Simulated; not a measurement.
Ni

```
Ni
1.0
     3.53420    1.76710    1.76710
     1.76710    3.53420    1.76710
     1.76710    1.76710    3.53420
Ni
2
Direct
  0.00000 0.00000 0.00000
  0.50000 0.50000 0.50000
```

Space group Fm-3m; computed pressure about −10 GPa in this cell; computed without spin polarisation.

Theory: DFT, HSE06, PAW, plane waves, scalar-relativistic.

Predict the valence pseudo-density and electron localisation function between the atoms.

Ni–Ni (2.50 Å): ρ is about 0.31 e/Å³ halfway; the ELF is about 0.25 at the midpoint: no shared electron pair shows on this line.

Does the calculation make it a metal, or give it a gap?

It is metallic or semimetallic at this level of theory: no gap opens.

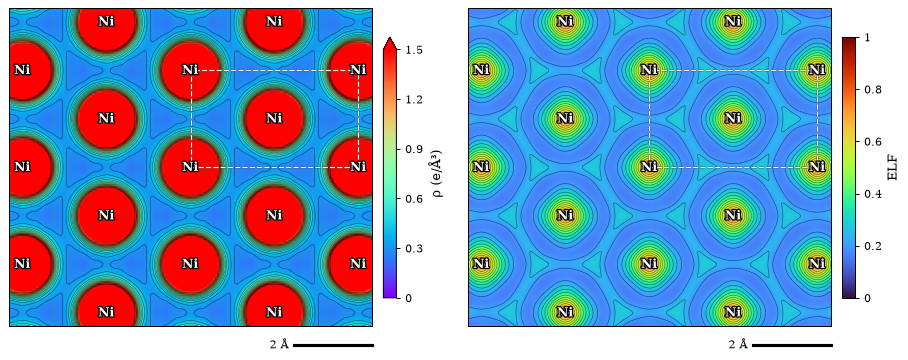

Computed valence pseudo-density and electron localisation function on the (101) plane of the calculation cell, in this order. 

The density is the valence pseudo-density of a PAW calculation; it isn't the true density close to the nuclei.

Cost: the run behind this (2 atoms in its input) took 12 s on 4 threads of Arm Neoverse V2, with a peak memory of 0.84 GiB. The host was shared with other jobs. The program was a development build.
